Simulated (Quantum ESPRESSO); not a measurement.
# Structure of NaTiO₂

NaTiO₂ in the trigonal space group R3̄m; a = 2.918 Å and c = 16.158 Å. This is the relaxed structure, by LDA in Quantum ESPRESSO.

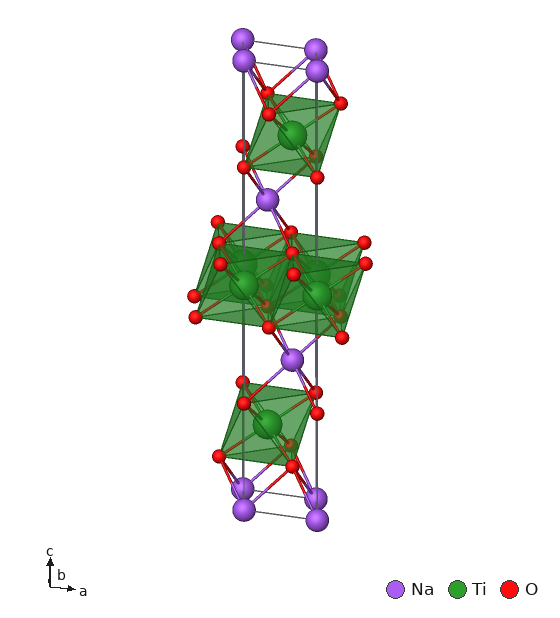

The Ti atoms sit inside the shaded polyhedra. The frame is the conventional cell. Atoms beyond the cell are drawn where they complete the neighbours of those inside.

Each Na has six O neighbours, 2.29 Å away. Each Ti has six O neighbours, 2.03 Å away, at the corners of an octahedron. The TiO₆ octahedra share edges with one another. Each O is bound to three Na and three Ti. The bonds link all atoms into one three-dimensional net.

With 3 formula units in a cell of 119.2 Å³ the density is 4.30 g/cm³. The run says nothing on whether this crystal structure is the stable one.

Run time: 8.6 min on 8 MPI ranks of Arm Neoverse V1, shared host (Quantum ESPRESSO's pw.x, cell relaxation, LDA, NaTiO2, 4 atoms, k-mesh 12×12×12, cutoff 1197.3 eV).

[This study's Quantum ESPRESSO runs used version 7.5.]
